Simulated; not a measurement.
Single-point calculation, with input and output: LiSnH$_{3}$S

- system: LiSnH$_{3}$S
- method: RKS PBE-D4/def2-TZVPP

The geometry comes from this level: PBE0-D4/def2-TZVP.

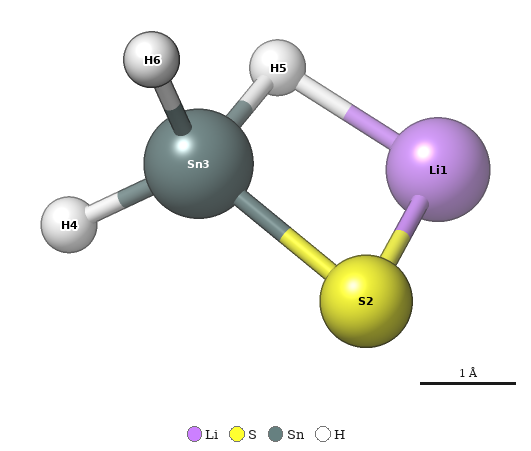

Fig. 1: The input geometry (ball-and-stick view, seen at a tilt; atoms are numbered from 1 in the order of the input). Sticks mark near contacts.

Input file
```yaml
crystal:
  periodic: [false, false, false]
  atoms:
    - {symbol: Li, position_ang: [1.369244, -1.638746, -0.029210]}
    - {symbol: S, position_ang: [-0.590699, -1.680966, 0.949361]}
    - {symbol: Sn, position_ang: [-0.383445, 0.446290, 0.013134]}
    - {symbol: H, position_ang: [-1.403845, 0.846721, -1.298797]}
    - {symbol: H, position_ang: [1.247307, 0.248653, -0.709755]}
    - {symbol: H, position_ang: [-0.238563, 1.778048, 1.075278]}
basis:
  gaussian: {orbitals: def2-TZVPP}
hamiltonian: {xc: pbe, dispersion: d4}
```

Run on 2 threads of AMD EPYC, 15 GiB of memory available, shared host.

Run as:
```bash
dft run in.yaml --threads 2 --pin off --events-out ev --progress --plain --max-ram 4352MiB
```

The program's output
```
Functional definition: PBE
  name "PBE"
  cite "Perdew, Burke & Ernzerhof, Phys. Rev. Lett. 77, 3865 (1996) doi:10.1103/PhysRevLett.77.3865"
  parent pbe
  parameter kappa = 0.804
  parameter beta = 0.06672455060314922
  exchange = pbe_x(kappa = kappa, mu = beta*pi^2/3)
  correlation = pbe_c(beta = beta)
994 factors; their error is unknown
mean field evaluation 1: about -16913.3822 eV, gradient 3.3e1 eV
mean field evaluation 2: about -16904.2894 eV, gradient 6.3e1 eV
mean field evaluation 4: about -16916.4594 eV, gradient 4.4e0 eV
mean field evaluation 8: about -16916.5050 eV, gradient 2.0e-1 eV
mean field evaluation 16: about -16916.5050 eV, gradient 3.1e-5 eV
mean field -16916.50503190 eV, -621.6700935033 hartree, gradient 3.1e-5 eV, S^2 0.000000; 0 other end points of the search recorded, 0 dependent functions left out
reference -16916.50508553 eV, -621.6700954743 hartree; 22, 22 occupied and 131, 131 virtual orbitals, 994 factors
Total energy: -16916.63533160 eV, -621.6748819291 hartree
```

Summary

| quantity | value |
| --- | --- |
| outcome | converged |
| total energy | −16916.6353 eV |
| mean-field energy | −16916.5051 eV |
| dispersion energy | −0.1302 eV |
| SCF solution under orbital rotations | stable |
| wall time | 1.1 s (CPU time 1.9 s) |
| peak memory | 0.18 GiB |
